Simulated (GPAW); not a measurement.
## MgTe (P6_3mc): G0W0 on several meshes in GPAW

Wanted: mesh dependence and cost of G0W0 for MgTe (P6_3mc).

Main program and level: GPAW 26.7.0; PBE and many-body steps on it, plane waves.

## (1) Set-up

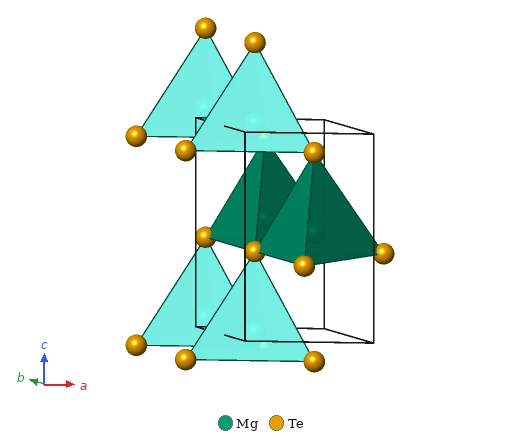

Start, viewed slightly off an axis; magnesium teal, tellurium orange. 1×2×1 cells are drawn. Some periodic images of atoms are drawn too.

Structure file:

```xyz
4
Lattice="4.5200 0.0000 0.0000 -2.2600 3.9144 0.0000 0.0000 0.0000 7.3300" Properties=species:S:1:pos:R:3 pbc="T T T"
Mg    0.0000    2.6096    0.0000
Mg    2.2600    1.3048    3.6650
Te    0.0000    2.6096    2.8220
Te    2.2600    1.3048    6.4870
```

The cell and positions come from the Crystallography Open Database and are kept as given unless a step says otherwise. Spin-orbit coupling is left out unless a step names it.

## (2) Empty states on the mesh, 3×3×2 mesh, 220 bands

This step: GPAW 26.7.0; DFT, PBE, plane waves, PAW.

The sums over transitions need many empty states on a uniform mesh; this step solves for them.

File run.py:

```python
import json
import numpy as np
from gpaw.mpi import world
from gpaw import GPAW

calc = GPAW('gs.gpw').fixed_density(kpts={'size': (3, 3, 2), 'gamma': True},
    parallel={'domain': 1, 'band': 1},
    txt='nscf.txt')
calc.diagonalize_full_hamiltonian(nbands=220)
calc.write('full.gpw', mode='all')
res = {}
kpts = calc.get_ibz_k_points()
res['kpts'] = kpts
res['eigenvalues'] = [calc.get_eigenvalues(kpt=k) for k in range(len(kpts))]
res['n_electrons'] = calc.get_number_of_electrons()

if world.rank == 0:
    with open('result.json', 'w') as f:
        json.dump(res, f, default=lambda x: x.tolist())
```

Launch:

```
$ mpirun -n 4 gpaw python run.py
```

Numbers of over 12 decimals in the logs are rounded to 6 here.

The program printed:

```text
Diagonalizing LCAO Hamiltonian
Converting LCAO to pw mode
convergence criteria:
- Maximum integral of absolute [eigenst]ate change: 4e-08 eV^2 / valence electron
maximum number of iterations: 100

SCF iterations
|iter     |     time |      energy | eigst |  dens |
|iter:   1|  |             | +0.78 |       |
|iter:   2|  |             | -0.44 |       |
|iter:   3|  |             | -1.02 |       |
[...]
|iter:  12|  |             | -7.18 |       |
|iter:  13|  |             | -7.40 |       |
|iter:  14|  |             | -8.20c|       |
SCF steps: 14
  __  _  _
 | _ |_)|_||  |
 |__||  | ||/\| - 26.7.0

Input parameters:
  mode=PW(ecut=450.000000),
  convergence={'density': 1e-06, 'bands': -3},
  gpts=array([24, 24, 36]),
  kpts=MonkhorstPack(size=(3, 3, 2), gamma=True),
  maxiter=100,
  nbands=24,
  occupations=Occupations(name='fermi-dirac', width=0.001, fixmagmom=False),
  parallel={'domain': 1, 'band': 1},
  xc=XC(name='PBE')
Matrix size: 2803x2803
# Writing to full.gpw (mode='all')
  [... matrices ...]

timing:  # [seconds]
  Total: 32.416  # ━━━━━━━━━━━━━━━━━━━━━━━━━━━━━━━━━━━━━━━━━━━━━━━━━━━━━━━━━━
```

It took 37 s on 4 MPI ranks of Arm Neoverse V2, shared host; peak memory 2.7 GiB.

Numbers from this step:

```yaml
gap: 2.573 eV
k_of_the_valence_top: 0, 0, 0
k_of_the_conduction_bottom: 0, 0, 0
least_direct_gap: 2.573 eV
k_points_computed: 6
lowest_point_of_the_top_converged_band_above_the_valence_top: 71.2625 eV
```

On this mesh the gap is 2.573 eV.

## (3) 3×3×2

G0W0 replaces the xc potential by the self-energy, built once from these orbitals. Only a window of levels is corrected, while the sums run over the empty bands that the input names.

This step: G0W0 on PBE, plane waves, PAW.

File run.py:

```python
import json
import numpy as np
from gpaw.mpi import world
from gpaw.response.g0w0 import G0W0

gw = G0W0('full.gpw',
    filename='gw',
    kpts=[0],
    bands=(14, 18),
    ecut=48,
    nbands=97,
    integrate_gamma='WS',
    ppa=True)
gw.calculate()
res = {mode: {k: v for k, v in r.items() if k != 'sigma_eskwn'}
       for mode, r in gw.all_results.items()}

if world.rank == 0:
    with open('result.json', 'w') as f:
        json.dump(res, f, default=lambda x: x.tolist())
```

Launch:

```
$ mpirun -n 4 gpaw python run.py
```

The program printed:

```text
Using integrator: PointIntegrator
FrequencyGridDescriptor(from 0.000+0.000j to 0.000+27.211j eV, 2 points)
Nonperiodic BCs:  [False False False]
Using integrator: PointIntegrator
FrequencyGridDescriptor(from 0.000+0.000j to 0.000+27.211j eV, 2 points)
Nonperiodic BCs:  [False False False]
  ___  _ _ _
 |   || | | |
 | | || | | |
 |__ ||_____|
 |___|

BZ k-points: Symmetries present (total): 6

  [... matrices ...]
18 k-points: 3 x 3 x 2 Monkhorst-Pack grid + [0.000000,0.000000,1/4]
6 k-points in the irreducible part of the Brillouin zone
       k-points in crystal coordinates                weights
   0:     0.00000000    0.00000000    0.00000000          1/18
   1:     0.00000000    0.00000000    0.50000000          1/18
   2:     0.33333333    0.00000000    0.00000000          6/18
   3:     0.33333333    0.00000000    0.50000000          6/18
   4:     0.33333333    0.33333333    0.00000000          2/18
   5:     0.33333333    0.33333333    0.50000000          2/18

Distributing spins, k-points and bands (1 x 1 x 4) over 4 processes
Number of blocks: 1

Quasi particle states:
k-points (IBZ indices): [0]
Band range: (14, 18)
  [... matrices ...]
Computational parameters:
Plane wave cut-off: 48 eV
Number of bands: 97
Coulomb cutoff: None
Broadening: 0.1 eV

fxc modes: GW
Kernel: RPA
Using Godby-Needs plasmon-pole approximation:
  Fitting energy: i*E0, E0 = 1.000 Hartree
Summing all q:

Calculating screened Coulomb potential
No Coulomb truncation
FrequencyGridDescriptor(from 0.000+0.000j to 0.000+27.211j eV, 2 points)
Removing empty qpoint cache files...

Calculating chi0 body with:
    Ground state adapter containing:
    Number of spins: 1
    Number of kpoints: 18
    Number of irreducible kpoints: 6
    Number of completely occupied states: 16
    Number of partially occupied states: 16
    Occupied states memory: 5.0625 M / cpu

    Linear response parametrization:
    q_c: [0.0, 0.0, 0.0]
    Number of frequency points: 2
    Planewave cutoff: 48.0
    Number of bands: 97
    Number of planewaves: 99
    Broadening (eta): 1e-06
    comm.size: 4
    kncomm.size: 4
    blockcomm.size: 1

    Memory estimate of potentially large arrays:
        chi0_wGG: 0.299103 M / cpu
Integrating chi0 body.

Symmetries of q_c:
    Direct symmetries (Uq -> q): 6
    Indirect symmetries (TUq -> q): 6
In total 12 allowed symmetries.

  [... matrices ...]
6 groups of equivalent kpoints. 66.666667% reduction.

Integral kind: response function
Integrating chi0 head and wings.

Symmetries of q_c:
    Direct symmetries (Uq -> q): 6
    Indirect symmetries (TUq -> q): 6
In total 12 allowed symmetries.

  [... matrices ...]
6 groups of equivalent kpoints. 66.666667% reduction.

Integral kind: response function wings

Calculating chi0 body with:
    Ground state adapter containing:
    Number of spins: 1
    Number of kpoints: 18
    Number of irreducible kpoints: 6
    Number of completely occupied states: 16
    Number of partially occupied states: 16
    Occupied states memory: 5.0625 M / cpu

[... the further q-points ...]

Results:
f:      Occupation numbers
eps:     KS-eigenvalues [eV]
vxc:     KS vxc [eV]
exx:     Exact exchange [eV]
sigma:   Self-energies [eV]
dsigma:  Self-energy derivatives
Z:       Renormalization factors
qp:      QP-energies [eV]

k-point 0 (0): (0.000, 0.000, 0.000)                GW
band       f     eps     vxc     exx   sigma  dsigma       Z      qp
                                                                   GW
  14   1.000   2.342 -13.620 -15.947   1.797  -0.261   0.793   1.922
  15   1.000   2.493 -13.586 -15.712   1.657  -0.258   0.795   2.120
  16   0.000   5.066 -10.858  -6.925  -3.158  -0.231   0.812   5.696
  17   0.000   5.412  -9.889  -5.921  -3.262  -0.239   0.807   5.982
```

It took 11 s on 4 MPI ranks; peak memory 1.2 GiB.

This step gave:

```yaml
g0w0_gap_on_the_points_computed: 3.576 eV
least_direct_g0w0_gap_on_the_computed_points: 3.576 eV
z_at_the_valence_top: 0.7952
z_at_the_conduction_bottom: 0.8122
starting_gap_on_the_mesh: 2.573 eV
k_of_the_valence_top: 0, 0, 0
k_of_the_conduction_bottom: 0, 0, 0
```

The gap on the mesh goes from 2.57 eV to 3.58 eV, a correction of +1.00 eV.

## (4) Empty states on the mesh, 3×3×1 mesh, 107 bands

This step: DFT, PBE, plane waves, PAW.

File run.py:

```python
import json
import numpy as np
from gpaw.mpi import world
from gpaw import GPAW

calc = GPAW('gs.gpw').fixed_density(kpts={'size': (3, 3, 1), 'gamma': True},
    nbands=124,
    convergence={'bands': 107},
    txt='nscf.txt')
calc.write('full.gpw', mode='all')
res = {}
kpts = calc.get_ibz_k_points()
res['kpts'] = kpts
res['eigenvalues'] = [calc.get_eigenvalues(kpt=k) for k in range(len(kpts))]
res['n_electrons'] = calc.get_number_of_electrons()

if world.rank == 0:
    with open('result.json', 'w') as f:
        json.dump(res, f, default=lambda x: x.tolist())
```

Launch:

```
$ mpirun -n 4 gpaw python run.py
```

The program printed:

```text
Diagonalizing LCAO Hamiltonian
Converting LCAO to pw mode
convergence criteria:
- Maximum integral of absolute [eigenst]ate change: 4e-08 eV^2 / valence electron
maximum number of iterations: 100

SCF iterations
|iter     |     time |      energy | eigst |  dens |
|iter:   1|  |             | +3.97 |       |
|iter:   2|  |             | +2.78 |       |
|iter:   3|  |             | +1.78 |       |
[...]
|iter:  14|  |             | -6.92 |       |
|iter:  15|  |             | -7.34 |       |
|iter:  16|  |             | -7.76c|       |
SCF steps: 16
  __  _  _
 | _ |_)|_||  |
 |__||  | ||/\| - 26.7.0

Input parameters:
  mode=PW(ecut=450.000000),
  convergence={'bands': 107},
  gpts=array([24, 24, 36]),
  kpts=MonkhorstPack(size=(3, 3, 1), gamma=True),
  maxiter=100,
  nbands=124,
  occupations=Occupations(name='fermi-dirac', width=0.001, fixmagmom=False),
  parallel={},
  xc=XC(name='PBE')
# Writing to full.gpw (mode='all')
  [... matrices ...]

timing:  # [seconds]
  Total: 0.037  # ━━━━━━━━━━━━━━━━━━━━━━━━━━━━━━━━━━━━━━━━━━━━━━━━━━━━━━━━━━━
```

Wall time 9.9 s (4 MPI ranks); peak memory 0.69 GiB; 39 s of CPU time.

Numbers from this step:

* gap: 2.573 eV
* k of the valence top: 0, 0, 0
* k of the conduction bottom: 0, 0, 0
* least direct gap: 2.573 eV
* k points computed: 3
* lowest point of the top converged band, above the valence top: 40.35 eV

On this mesh the gap is 2.573 eV.

## (5) 3×3×1

This step: G0W0 on PBE, plane waves, PAW.

File run.py:

```python
import json
import numpy as np
from gpaw.mpi import world
from gpaw.response.g0w0 import G0W0

gw = G0W0('full.gpw',
    filename='gw',
    kpts=[0],
    bands=(14, 18),
    ecut=48,
    nbands=97,
    integrate_gamma='WS',
    ppa=True)
gw.calculate()
res = {mode: {k: v for k, v in r.items() if k != 'sigma_eskwn'}
       for mode, r in gw.all_results.items()}

if world.rank == 0:
    with open('result.json', 'w') as f:
        json.dump(res, f, default=lambda x: x.tolist())
```

Launch:

```
$ mpirun -n 4 gpaw python run.py
```

The program printed:

```text
Using integrator: PointIntegrator
FrequencyGridDescriptor(from 0.000+0.000j to 0.000+27.211j eV, 2 points)
Nonperiodic BCs:  [False False False]
Using integrator: PointIntegrator
FrequencyGridDescriptor(from 0.000+0.000j to 0.000+27.211j eV, 2 points)
Nonperiodic BCs:  [False False False]
  ___  _ _ _
 |   || | | |
 | | || | | |
 |__ ||_____|
 |___|

BZ k-points: Symmetries present (total): 6

  [... matrices ...]
9 k-points: 3 x 3 x 1 Monkhorst-Pack grid
3 k-points in the irreducible part of the Brillouin zone
       k-points in crystal coordinates                weights
   0:     0.00000000    0.00000000    0.00000000          1/9
   1:     0.33333333    0.00000000    0.00000000          6/9
   2:     0.33333333    0.33333333    0.00000000          2/9

Distributing spins, k-points and bands (1 x 1 x 4) over 4 processes
Number of blocks: 1

Quasi particle states:
k-points (IBZ indices): [0]
Band range: (14, 18)
  [... matrices ...]
Computational parameters:
Plane wave cut-off: 48 eV
Number of bands: 97
Coulomb cutoff: None
Broadening: 0.1 eV

fxc modes: GW
Kernel: RPA
Using Godby-Needs plasmon-pole approximation:
  Fitting energy: i*E0, E0 = 1.000 Hartree
Summing all q:

Calculating screened Coulomb potential
No Coulomb truncation
FrequencyGridDescriptor(from 0.000+0.000j to 0.000+27.211j eV, 2 points)
Removing empty qpoint cache files...

Calculating chi0 body with:
    Ground state adapter containing:
    Number of spins: 1
    Number of kpoints: 9
    Number of irreducible kpoints: 3
    Number of completely occupied states: 16
    Number of partially occupied states: 16
    Occupied states memory: 5.0625 M / cpu

    Linear response parametrization:
    q_c: [0.0, 0.0, 0.0]
    Number of frequency points: 2
    Planewave cutoff: 48.0
    Number of bands: 97
    Number of planewaves: 99
    Broadening (eta): 1e-06
    comm.size: 4
    kncomm.size: 4
    blockcomm.size: 1

    Memory estimate of potentially large arrays:
        chi0_wGG: 0.299103 M / cpu
Integrating chi0 body.

Symmetries of q_c:
    Direct symmetries (Uq -> q): 6
    Indirect symmetries (TUq -> q): 6
In total 12 allowed symmetries.

  [... matrices ...]
3 groups of equivalent kpoints. 66.666667% reduction.

Integral kind: response function
Integrating chi0 head and wings.

Symmetries of q_c:
    Direct symmetries (Uq -> q): 6
    Indirect symmetries (TUq -> q): 6
In total 12 allowed symmetries.

  [... matrices ...]
3 groups of equivalent kpoints. 66.666667% reduction.

Integral kind: response function wings

Calculating chi0 body with:
    Ground state adapter containing:
    Number of spins: 1
    Number of kpoints: 9
    Number of irreducible kpoints: 3
    Number of completely occupied states: 16
    Number of partially occupied states: 16
    Occupied states memory: 5.0625 M / cpu

    Linear response parametrization:
[... the further q-points ...]

Results:
f:      Occupation numbers
eps:     KS-eigenvalues [eV]
vxc:     KS vxc [eV]
exx:     Exact exchange [eV]
sigma:   Self-energies [eV]
dsigma:  Self-energy derivatives
Z:       Renormalization factors
qp:      QP-energies [eV]

k-point 0 (0): (0.000, 0.000, 0.000)                GW
band       f     eps     vxc     exx   sigma  dsigma       Z      qp
                                                                   GW
  14   1.000   2.342 -13.620 -15.955   1.842  -0.264   0.791   1.952
  15   1.000   2.493 -13.586 -15.836   1.777  -0.265   0.791   2.119
  16   0.000   5.066 -10.858  -6.824  -3.272  -0.238   0.808   5.682
  17   0.000   5.412  -9.889  -5.970  -3.258  -0.244   0.804   5.944
```

Run time: 5.6 s. Hardware: 4 MPI ranks; peak memory 1.2 GiB.

This step gave:

| Quantity | Value |
| --- | --- |
| G0W0 gap on the points computed | 3.563 eV |
| least direct G0W0 gap on the computed points | 3.563 eV |
| Z at the valence top | 0.7905 |
| Z at the conduction bottom | 0.8077 |
| starting gap on the mesh | 2.573 eV |
| k of the valence top | 0, 0, 0 |
| k of the conduction bottom | 0, 0, 0 |

Against G0W0 in GPAW (3×3×2 mesh, 97 bands, screening to 48 eV, Godby-Needs plasmon pole), the gap moves by −0.013 eV.

## (6) Side by side

Times are wall times on 4 MPI ranks of Arm Neoverse V2, shared host, good to a factor of about two.

```csv
run,mesh,bands,screening cutoff (eV),DFT gap (eV),gap on the mesh (eV),direct (eV),time
3×3×2,3×3×2,97,48,2.573,3.576,3.576,11 s
3×3×1,3×3×1,97,48,2.573,3.563,3.563,5.6 s
```

## (7) Results

- 3×3×2: 3.576 eV
- 3×3×1: 3.563 eV
- known limits: not at the basis limit; no spin-orbit coupling; coarse k mesh

**Reading.** 3×3×1: −0.013 eV against 3×3×2. Bands and cutoff are finite, so the gap is not at the basis limit. The miss can reach some tenths of an eV and take either sign; the mesh is an error of its own. These stock PAW sets were not made for GW; the filled d or f shell of Te lies in the frozen core, which bears on start and correction. In the G0W0 runs levels were corrected at 1 k point alone, so a gap called «on the mesh» is the least over those, and an edge elsewhere would be missed. The 3×3×2 mesh is coarse for this cell, which bears on the long-range parts of exchange and screening. Mesh or cutoff lie under what a gap needs, so these runs test behaviour and cost; their gaps are not to be quoted. The many-body steps are scalar-relativistic: spin-orbit coupling is not in them.

[Paths, hosts, dates, memory and timing lines, banners, echoed tables and standing remarks are left out of the program output.]

[Logs are printed without paths, hosts, clocks, repeated set-up lines and the standing remarks that a program may print on its own settings, such as how far it seeks lower states.]

[Runs of the session that timed out or met a known fault of the program may be left out.]

[Hosts, paths, dates, database ids (printed as entryN), source tags and the programs' standing remarks are cut or masked in the printed files.]
